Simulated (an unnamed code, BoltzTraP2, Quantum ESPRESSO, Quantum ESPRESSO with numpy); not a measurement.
# KF: band edges in two programs, part 3 of 4

Wanted: the same band-edge quantities of KF from two programs at one cell.

Quantum ESPRESSO 7.5 and the unnamed code; DFT LDA, scalar-relativistic, plane waves, GBRV ultrasoft pseudopotentials (the session's first sound run).

So far, gap on the ground-state mesh (eV): step 2 (ground state, Quantum ESPRESSO) 7.21.

### Step 6. Deformation potentials, Quantum ESPRESSO

Levels of different cells share no zero. Differences between bands need none; single edges are taken against the potential at the nuclei.

Numbers from this step:

```yaml
bulk_modulus: 52.7 GPa
conduction_volume_potential: -7.191 eV, from the electrostatic potential at the nuclei
valence_volume_potential: 1.719 eV, from the electrostatic potential at the nuclei
c11: 118.7 GPa
c12: 19.6 GPa
c44: 16.9 GPa
effective_acoustic_potentials: 7.19 eV, electrons, as the scattering model takes them: the volume part, with a shear part where a uniaxial potential or b and d were obtained; below cubic symmetry the r.m.s. over the strain directions that were run, each counted once
volume_deformation_potential_of_the_gap: -8.91 eV, dE_gap/dlnV
pressure_coefficient_of_the_gap: 169.1 meV/GPa
```

Central differences at +-0.01; hydro per unit volume strain; trig: xy = yz = xz; mean over a degenerate set; potential at the nuclei: smooth potential under a Gaussian of 0.2 Å, mean over atoms; neither reference gives absolute potentials. Deformation, by row:

| strain | band | point | kx (Å⁻¹) | ky (Å⁻¹) | kz (Å⁻¹) | dE/d(strain), from the electrostatic potential at the nuclei (eV) | the same from the deepest semicore band (eV) | lowest branch less the mean (eV) | highest branch less the mean (eV) |
| --- | --- | --- | --- | --- | --- | --- | --- | --- | --- |
| hydro | conduction | Γ | 0 | 0 | 0 | -7.191 | - | - | - |
| hydro | valence | M | 0 | -1.019 | -1.019 | 1.719 | - | - | - |
| zz | conduction | Γ | 0 | 0 | 0 | -7.185 | - | - | - |
| zz | valence | M | 0 | -1.019 | -1.019 | 3.022 | - | - | - |
| zz | valence | M | -1.019 | -1.019 | 0 | -0.889 | - | - | - |
| trig | conduction | Γ | 0 | 0 | 0 | 0.04 | - | - | - |
| trig | valence | M | 0 | -1.019 | -1.019 | -0.011 | - | - | - |

One per cent more volume, by uniform scaling, moves the gap of 7.21 eV by -89 meV.

### Step 7. Zone-centre phonons and dielectric response, Quantum ESPRESSO

Polar scattering is set by the two dielectric constants and the longitudinal optical modes, which linear response at the zone centre gives.

This step: DFT LDA, scalar-relativistic, plane waves, GBRV ultrasoft pseudopotentials (Quantum ESPRESSO 7.5).

ph.in

```
phonons
&inputph
   prefix = 'x'
   outdir = './tmp'
   fildyn = 'g.dyn'
   tr2_ph = 1.0d-16
   epsil = .true.
/
0.000000000 0.000000000 0.000000000
```

scf.in

```
&control
   calculation = 'scf'
   prefix = 'x'
   outdir = './tmp'
   pseudo_dir = './pseudo'
   tprnfor = .true.
   tstress = .true.
/
&system
   ibrav = 0
   nat = 2
   ntyp = 2
   ecutwfc = 45.0
   ecutrho = 270.0
   occupations = 'fixed'
   nbnd = 10
/
&electrons
   conv_thr = 1.0d-12
   mixing_beta = 0.7
   electron_maxstep = 100
/
ATOMIC_SPECIES
 K      39.0983  K.upf
 F      18.9984  F.upf
CELL_PARAMETERS angstrom
     3.082856486    0.000000000    0.000000000
     0.000000000    3.082856486    0.000000000
     0.000000000    0.000000000    3.082856486
ATOMIC_POSITIONS crystal
 K      0.000000000   0.000000000   0.000000000
 F      0.500000000   0.500000000   0.500000000
K_POINTS automatic
 6 6 6 0 0 0
```

Command:

```console
$ OMP_NUM_THREADS=1 mpirun -n 4 ph.x -nk 4 -in ph.in > ph.out
```

Numbers of over 12 decimals in the logs are rounded to 6 here.

The program printed:

```text
[banner, memory and clock lines left out]
Program PHONON v.7.5

     ./tmp/x.save/

     IMPORTANT: XC functional enforced from input :
     Exchange-correlation= PZ
                           (   1   1   0   0   0   0   0)
     Any further DFT definition will be discarded
     Please, verify this is what you really want

     G-vector sticks info

     Reading collected, re-writing distributed wavefunctions in ./tmp/

     Number and degeneracy of irreps per q-point
       N         xq(1)         xq(2)         xq(3)   N irreps
       1   0.000000000   0.000000000   0.000000000       2
        3   3

     Calculation of q =    0.0000000   0.0000000   0.0000000

     phonons

     bravais-lattice index     =            0
     lattice parameter (alat)  =       5.8258  a.u.
     unit-cell volume          =     197.7227 (a.u.)^3
     number of atoms/cell      =            2
     number of atomic types    =            2
     kinetic-energy cut-off    =      45.0000  Ry
     charge density cut-off    =     270.0000  Ry
     convergence threshold     =      1.0E-16
     beta                      =       0.7000
     number of iterations used =            4
     Exchange-correlation= PZ
                           (   1   1   0   0   0   0   0)

     celldm(1)=    5.82575  celldm(2)=    0.00000  celldm(3)=    0.00000
     celldm(4)=    0.00000  celldm(5)=    0.00000  celldm(6)=    0.00000

     crystal axes: (cart. coord. in units of alat)
               a(1) = (  1.0000  0.0000  0.0000 )
               a(2) = (  0.0000  1.0000  0.0000 )
               a(3) = (  0.0000  0.0000  1.0000 )

     reciprocal axes: (cart. coord. in units 2 pi/alat)
               b(1) = (  1.0000  0.0000  0.0000 )
               b(2) = (  0.0000  1.0000  0.0000 )
               b(3) = (  0.0000  0.0000  1.0000 )

     Atoms inside the unit cell:

     Cartesian axes

     site n.  atom      mass           positions (alat units)
        1  K      39.0983   tau(    1) = (    0.00000    0.00000    0.00000  )
        2  F      18.9984   tau(    2) = (    0.50000    0.50000    0.50000  )

     Computing dynamical matrix for
                    q = (   0.0000000   0.0000000   0.0000000 )

     49 Sym.Ops. (with q -> -q+G )

     G cutoff =  232.1178  (  14795 G-vectors)     FFT grid: ( 32, 32, 32)
     G cutoff =  154.7452  (   8121 G-vectors)  smooth grid: ( 25, 25, 25)
     number of k points=    20
                       cart. coord. in units 2pi/alat
        k(    1) = (   0.0000000   0.0000000   0.0000000), wk =   0.0092593
        k(    2) = (   0.0000000   0.0000000   0.1666667), wk =   0.0555556
        k(    3) = (   0.0000000   0.0000000   0.3333333), wk =   0.0555556
        k(    4) = (   0.0000000   0.0000000  -0.5000000), wk =   0.0277778
        k(    5) = (   0.0000000   0.1666667   0.1666667), wk =   0.1111111
        k(    6) = (   0.0000000   0.1666667   0.3333333), wk =   0.2222222
        k(    7) = (   0.0000000   0.1666667  -0.5000000), wk =   0.1111111
        k(    8) = (   0.0000000   0.3333333   0.3333333), wk =   0.1111111
        k(    9) = (   0.0000000   0.3333333  -0.5000000), wk =   0.1111111
        k(   10) = (   0.0000000  -0.5000000  -0.5000000), wk =   0.0277778
        k(   11) = (   0.1666667   0.1666667   0.1666667), wk =   0.0740741
        k(   12) = (   0.1666667   0.1666667   0.3333333), wk =   0.2222222
        k(   13) = (   0.1666667   0.1666667  -0.5000000), wk =   0.1111111
        k(   14) = (   0.1666667   0.3333333   0.3333333), wk =   0.2222222
        k(   15) = (   0.1666667   0.3333333  -0.5000000), wk =   0.2222222
        k(   16) = (   0.1666667  -0.5000000  -0.5000000), wk =   0.0555556
        k(   17) = (   0.3333333   0.3333333   0.3333333), wk =   0.0740741
        k(   18) = (   0.3333333   0.3333333  -0.5000000), wk =   0.1111111
        k(   19) = (   0.3333333  -0.5000000  -0.5000000), wk =   0.0555556
        k(   20) = (  -0.5000000  -0.5000000  -0.5000000), wk =   0.0092593

     PseudoPot. # 1 for K  read from file:
     ./pseudo/K.upf
     Pseudo is Ultrasoft + core correction, Zval =  9.0
     Using radial grid of  841 points,  6 beta functions with:
                l(1) =   0
                l(2) =   0
                l(3) =   1
                l(4) =   1
                l(5) =   2
                l(6) =   2
     Q(r) pseudized with  6 coefficients,  rinner =    1.500   1.500   1.500
                                                       1.500   1.500

     PseudoPot. # 2 for F  read from file:
     ./pseudo/F.upf
     Pseudo is Ultrasoft, Zval =  7.0
     Using radial grid of  799 points,  4 beta functions with:
                l(1) =   0
                l(2) =   0
                l(3) =   1
                l(4) =   1
     Q(r) pseudized with  8 coefficients,  rinner =    0.950   0.950   0.950

     Mode symmetry, O_h (m-3m)  point group:

     Electric field:
     Dielectric constant
     Born effective charges as d Force / d E

     Atomic displacements:
     There are    2 irreducible representations

     Representation     1      3 modes -  To be done

     Representation     2      3 modes -  To be done

     Alpha used in Ewald sum =   2.7000

     Electric Fields Calculation

      thresh= 1.000E-02 alpha_mix =  0.700 |ddv_scf|^2 =  6.431E-08

      thresh= 2.536E-05 alpha_mix =  0.700 |ddv_scf|^2 =  8.791E-09

      thresh= 9.376E-06 alpha_mix =  0.700 |ddv_scf|^2 =  4.431E-11

      thresh= 6.657E-07 alpha_mix =  0.700 |ddv_scf|^2 =  1.882E-12

      thresh= 1.372E-07 alpha_mix =  0.700 |ddv_scf|^2 =  9.043E-15

      thresh= 9.509E-09 alpha_mix =  0.700 |ddv_scf|^2 =  1.514E-16

      thresh= 1.231E-09 alpha_mix =  0.700 |ddv_scf|^2 =  2.143E-18

     End of electric fields calculation

          Dielectric constant in cartesian axis

          (       2.307664271       0.000000000       0.000000000 )
          (       0.000000000       2.307664271       0.000000000 )
          (       0.000000000       0.000000000       2.307664271 )

          Effective charges (d Force / dE) in cartesian axis without acoustic sum rule applied (asr)

           atom    1  K     Mean Z*:        1.18568
      Ex  (        1.18568        0.00000        0.00000 )
      Ey  (        0.00000        1.18568        0.00000 )
      Ez  (        0.00000        0.00000        1.18568 )
           atom    2  F     Mean Z*:       -1.19021
      Ex  (       -1.19021        0.00000        0.00000 )
      Ey  (        0.00000       -1.19021        0.00000 )
      Ez  (        0.00000        0.00000       -1.19021 )

          Effective charges Sum: Mean:       -0.00454
             -0.00454        0.00000        0.00000
              0.00000       -0.00454        0.00000
              0.00000        0.00000       -0.00454

          Effective charges (d Force / dE) in cartesian axis with asr applied:
           atom    1  K     Mean Z*:        1.18794
      E*x (        1.18794        0.00000        0.00000 )
      E*y (        0.00000        1.18794        0.00000 )
      E*z (        0.00000        0.00000        1.18794 )
           atom    2  F     Mean Z*:       -1.18794
      E*x (       -1.18794        0.00000        0.00000 )
      E*y (        0.00000       -1.18794        0.00000 )
      E*z (        0.00000        0.00000       -1.18794 )

     Representation #   1 modes #   1   2   3

     Self-consistent Calculation

      thresh= 1.000E-02 alpha_mix =  0.700 |ddv_scf|^2 =  2.194E-06

      thresh= 1.481E-04 alpha_mix =  0.700 |ddv_scf|^2 =  1.629E-08

      thresh= 1.276E-05 alpha_mix =  0.700 |ddv_scf|^2 =  1.503E-09

      thresh= 3.876E-06 alpha_mix =  0.700 |ddv_scf|^2 =  4.149E-12

      thresh= 2.037E-07 alpha_mix =  0.700 |ddv_scf|^2 =  2.903E-14

      thresh= 1.704E-08 alpha_mix =  0.700 |ddv_scf|^2 =  1.145E-16

      thresh= 1.070E-09 alpha_mix =  0.700 |ddv_scf|^2 =  1.344E-18

     End of self-consistent calculation

     Convergence has been achieved

     Representation #   2 modes #   4   5   6

     Self-consistent Calculation

      thresh= 1.000E-02 alpha_mix =  0.700 |ddv_scf|^2 =  2.035E-06

      thresh= 1.426E-04 alpha_mix =  0.700 |ddv_scf|^2 =  2.075E-07

      thresh= 4.555E-05 alpha_mix =  0.700 |ddv_scf|^2 =  4.265E-10

      thresh= 2.065E-06 alpha_mix =  0.700 |ddv_scf|^2 =  2.934E-13

      thresh= 5.417E-08 alpha_mix =  0.700 |ddv_scf|^2 =  4.090E-15

      thresh= 6.395E-09 alpha_mix =  0.700 |ddv_scf|^2 =  5.075E-17

     End of self-consistent calculation

     Convergence has been achieved

     Number of q in the star =    1
     List of q in the star:
          1   0.000000000   0.000000000   0.000000000

          Dielectric constant in cartesian axis

          (       2.307664271       0.000000000       0.000000000 )
          (       0.000000000       2.307664271       0.000000000 )
          (       0.000000000       0.000000000       2.307664271 )

          Effective charges (d Force / dE) in cartesian axis without acoustic sum rule applied (asr)

           atom    1  K     Mean Z*:        1.18568
      Ex  (        1.18568        0.00000        0.00000 )
      Ey  (        0.00000        1.18568        0.00000 )
      Ez  (        0.00000        0.00000        1.18568 )
           atom    2  F     Mean Z*:       -1.19021
      Ex  (       -1.19021        0.00000        0.00000 )
      Ey  (        0.00000       -1.19021        0.00000 )
      Ez  (        0.00000        0.00000       -1.19021 )

          Effective charges Sum: Mean:       -0.00454
             -0.00454        0.00000        0.00000
              0.00000       -0.00454        0.00000
              0.00000        0.00000       -0.00454

          Effective charges (d Force / dE) in cartesian axis with asr applied:
           atom    1  K     Mean Z*:        1.18794
      E*x (        1.18794        0.00000        0.00000 )
      E*y (        0.00000        1.18794        0.00000 )
      E*z (        0.00000        0.00000        1.18794 )
           atom    2  F     Mean Z*:       -1.18794
      E*x (       -1.18794        0.00000        0.00000 )
      E*y (        0.00000       -1.18794        0.00000 )
      E*z (        0.00000        0.00000       -1.18794 )

     Diagonalizing the dynamical matrix

     q = (    0.000000000   0.000000000   0.000000000 )

 **************************************************************************
     freq (    1) =      -0.319003 [THz] =     -10.640803 [cm-1]
     freq (    2) =      -0.319003 [THz] =     -10.640803 [cm-1]
     freq (    3) =      -0.319003 [THz] =     -10.640803 [cm-1]
     freq (    4) =       5.436268 [THz] =     181.334367 [cm-1]
     freq (    5) =       5.436268 [THz] =     181.334367 [cm-1]
     freq (    6) =       5.436268 [THz] =     181.334367 [cm-1]
 **************************************************************************

     Mode symmetry, O_h (m-3m)  point group:

     freq (   1-   3) =        -10.6  [cm-1]   --> T_1u G_15  G_4- I
     freq (   4-   6) =        181.3  [cm-1]   --> T_1u G_15  G_4- I
```

Numbers from this step:

| Item | Value |
| --- | --- |
| Γ frequencies | -10.64, -10.64, -10.64, 181.3, 181.3, 181.3 cm⁻¹ (negative: imaginary), no sum rule, no LO-TO term |
| Γ symmetry | T_1u G_15 G_4- I, T_1u G_15 G_4- I, T_1u G_15 G_4- I, T_1u G_15 G_4- I, T_1u G_15 G_4- I, T_1u G_15 G_4- I |

ε∞:

```
2.31 0.00 0.00
0.00 2.31 0.00
0.00 0.00 2.31
```

Born charge (rows field, columns displacement), before the sum rule (e), principal values of the symmetric part by kind of site:

| atom | atoms with these values | low | middle | high | mean |
| --- | --- | --- | --- | --- | --- |
| K1 | 1 | 1.19 | 1.19 | 1.19 | 1.19 |
| F2 | 1 | -1.19 | -1.19 | -1.19 | -1.19 |

In full for F2:

```
-1.19  0.00  0.00
 0.00 -1.19  0.00
 0.00  0.00 -1.19
```

Normalised displacements of the dynamical-matrix file; no sum rule. Modes at Γ, with each element's share of the kinetic energy (negative means imaginary):

| mode | frequency (cm⁻¹) | symmetry | K % | F % |
| --- | --- | --- | --- | --- |
| 1 | -10.6 | T_1u G_15 G_4- I | 67 | 33 |
| 2 | -10.6 | T_1u G_15 G_4- I | 67 | 33 |
| 3 | -10.6 | T_1u G_15 G_4- I | 67 | 33 |
| 4 | 181.3 | T_1u G_15 G_4- I | 33 | 67 |
| 5 | 181.3 | T_1u G_15 G_4- I | 33 | 67 |
| 6 | 181.3 | T_1u G_15 G_4- I | 33 | 67 |

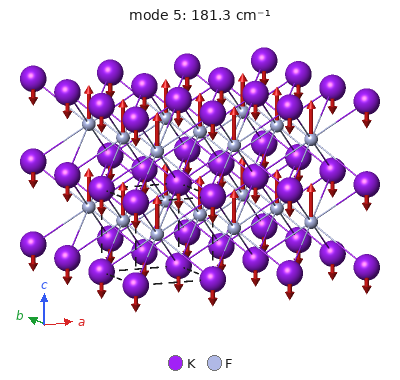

Displacement patterns of mode 5 at Γ; arrows are exaggerated. 3×3×2 cells are drawn. Some periodic images of atoms are drawn too.

### Step 8. Modes, infrared intensities and the static constant, Quantum ESPRESSO

The dynamical matrix is diagonalised with the sum rule, and the modes' dipoles give the ionic part of the static constant.

dynmat.in

```
&input
   fildyn = 'g.dyn'
   asr = 'simple'
   fileig = 'dynmat.eig'
   lperm = .true.
/
```

Command:

```console
$ dynmat.x -in dynmat.in > dynmat.out
```

The program printed:

```text
[banner, memory and clock lines left out]
Program DYNMAT v.7.5

     Reading Dynamical Matrix from file g.dyn
     ...Force constants read
     ...epsilon and Z* read
     A direction for q was not specified:TO-LO splitting will be absent

     Polarizability (A^3 units)
     multiply by 0.696433 for Clausius-Mossotti correction
         3.048922    0.000000    0.000000
         0.000000    3.048922    0.000000
         0.000000    0.000000    3.048922

     IR activities are in (D/A)^2/amu units

# mode   [cm-1]    [THz]      IR
    1     -0.00   -0.0000    0.0000
    2      0.00    0.0000    0.0000
    3      0.00    0.0000    0.0000
    4    181.68    5.4465    2.5465
    5    181.68    5.4465    2.5465
    6    181.68    5.4465    2.5465

Electronic dielectric permittivity tensor (relative, adimensional)
         2.307664    0.000000    0.000000
         0.000000    2.307664    0.000000
         0.000000    0.000000    2.307664

 ... with zone-center polar mode contributions
         7.923776   -0.000000    0.000000
        -0.000000    7.923776   -0.000000
         0.000000   -0.000000    7.923776
```

Numbers from this step:

| Property | Result |
| --- | --- |
| frequencies | 0, 0, 0, 181.7, 181.7, 181.7 cm⁻¹ |

Unit eigenvectors of the mass-weighted matrix after the sum rule; no LO-TO term. The modes at Γ (shares of kinetic energy by element, %):

| mode | frequency (cm⁻¹) | symmetry | K % | F % |
| --- | --- | --- | --- | --- |
| 1 | 0.0 | T_1u G_15 G_4- I | 67 | 33 |
| 2 | 0.0 | T_1u G_15 G_4- I | 67 | 33 |
| 3 | 0.0 | T_1u G_15 G_4- I | 67 | 33 |
| 4 | 181.7 | T_1u G_15 G_4- I | 33 | 67 |
| 5 | 181.7 | T_1u G_15 G_4- I | 33 | 67 |
| 6 | 181.7 | T_1u G_15 G_4- I | 33 | 67 |

Each mode apart, no LO-TO term. Infrared lines, with heights relative to the strongest:

| position (cm⁻¹) | lines merged | label | IR intensity, relative |
| --- | --- | --- | --- |
| 182 | 3 | T_1u G_15 G_4- I | 100 |

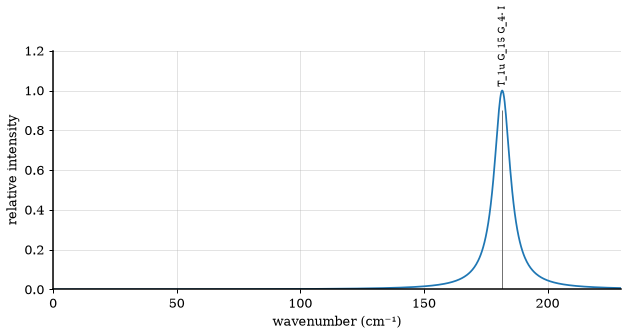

The infrared spectrum, broadened with Lorentzians of width 8 cm⁻¹; bars mark the lines.

ε₀ (ions relaxed, fixed cell):

```
7.92 0.00 0.00
0.00 7.92 0.00
0.00 0.00 7.92
```

### Step 9. Bands over the whole zone, the unnamed code

This step: DFT LDA, scalar-relativistic, plane waves, PAW (unnamed code).

input.yaml

```yaml
crystal:
  lattice:
    - [3.082856486, 0.0, 0.0]
    - [0.0, 3.082856486, 0.0]
    - [0.0, 0.0, 3.082856486]
  atoms:
    - { symbol: K, position: [0.0, 0.0, 0.0] }
    - { symbol: F, position: [0.5, 0.5, 0.5] }
kpoints:
  mp_grid: { grid: [6, 6, 6] }
  band_path:
    path:
      - [[0.0, 0.0, 0.0], [0.0, 0.5, 0.0], [0.5, 0.5, 0.0], [0.0, 0.0, 0.0], [0.5, 0.5, 0.5], [0.0, 0.5, 0.0]]
      - [[0.5, 0.5, 0.5], [0.5, 0.5, 0.0]]
    npoints: 8
hamiltonian:
  xc: lda
scf:
  occupations: { method: gaussian, width: 0.01 }
  n_extra_bands: 8
output:
  eigenvalues: true
  boltztrap: { nscf_kmesh: [22, 22, 22] }
checkpoint:
  read: start.run
  write: ck
  compress: false
  write_wavefunctions: false
  write_every: 100000
```

Command:

```console
$ dft run input.yaml --threads 4 --pin off --max-ram 9216MiB --backend cpu --events-out ev --progress --plain --runs-dir out
```

The program printed:

```text
scf.n_extra_bands = 8 over 8 filled bands (N_el = 16.0): the run solves 16 bands
Engine: dft, aarch64-unknown-linux-gnu
Pseudopotentials: kind: paw
Pseudopotential: K, paw, valence charge 9, recommended cutoff 420 eV (normal), K.paw
Pseudopotential: F, paw, valence charge 7, recommended cutoff 420 eV (normal), F.paw
Functional definition: SPW92
  exchange = slater_x
  correlation = pw_c
Crystal: 2 atoms, lattice volume = 29.299 Å³
[...]
--- Band table (eV; the first three rows and the last of 20) ---
  k-point 0: bands = [... 4 lower, -5.5382, 3.6449, 3.6449, 3.6449, 10.8726, 11.9041, 11.9041, 18.3514, ... 4 higher]
  k-point 1: bands = [... 4 lower, -5.4889, 3.2016, 3.5911, 3.5911, 11.6702, 12.1530, 12.7349, 17.8844, ... 4 higher]
  k-point 2: bands = [... 4 lower, -5.3875, 2.4480, 3.4769, 3.4769, 12.7441, 13.1485, 14.7372, 17.1389, ... 4 higher]
  k-point 19: bands = [... 4 lower, -6.4085, 2.2242, 2.2242, 2.2242, 14.7387, 14.7387, 14.7387, 20.2655, ... 4 higher]
[key lines of the parts left out:]
SCF converged after 7 iterations
Free energy (F): -2292.676550 eV
Fermi energy:    7.259596 eV
```

Wall time 1.4 s (4 threads); peak memory 0.31 GiB.

This step gave:

| Quantity | Value |
| --- | --- |
| free energy | -2292.6765 eV |
| energy per atom | -1146.3383 eV |
| gap on the ground-state mesh | 7.226 eV |
| direct gap on the ground-state mesh | 7.228 eV |

Electronic bands along the path, in eV, zero at the Fermi level of the run; v1 is the highest filled band, c1 the lowest empty one:

| point | v3 | v2 | v1 | c1 | c2 | c3 |
| --- | --- | --- | --- | --- | --- | --- |
| Γ | -3.62 | -3.62 | -3.62 | 3.61 | 4.64 | 4.64 |
| X | -5.14 | -3.84 | -3.84 | 5.85 | 6.65 | 8.72 |
| M | -4.24 | -4.24 | -3.61 | 5.12 | 5.73 | 8.80 |
| Γ | -3.62 | -3.62 | -3.62 | 3.61 | 4.64 | 4.64 |
| R | -5.04 | -5.04 | -5.04 | 7.48 | 7.48 | 7.48 |
| X | -5.14 | -3.84 | -3.84 | 5.85 | 6.65 | 8.72 |
| jump to R | -5.04 | -5.04 | -5.04 | 7.48 | 7.48 | 7.48 |
| M | -4.24 | -4.24 | -3.61 | 5.12 | 5.73 | 8.80 |

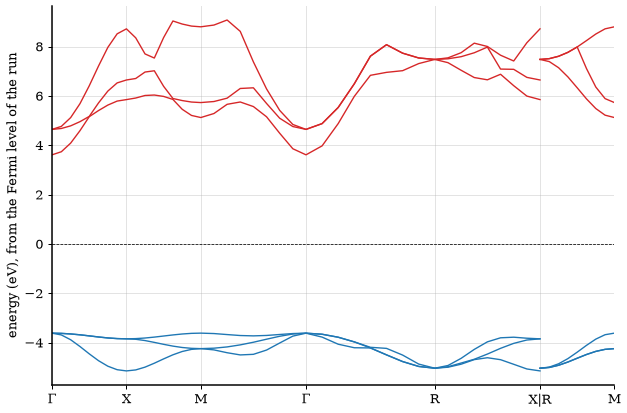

Electronic bands along the path; lines of filled and empty bands in two colours.

On this path the gap is nearly direct (within 0.01 eV), 7.23 eV, with the valence top at M and the conduction bottom at Γ.

(Continued in part 4 of 4.)

[Launcher and loader lines and one remark on files are left out of these logs.]

[Logs are printed without paths, hosts, clocks, repeated set-up lines and the standing remarks that a program may print on its own settings, such as how far it seeks lower states.]

[Hosts, paths, dates, database ids (printed as entryN), source tags and the programs' standing remarks are cut or masked in the printed files.]
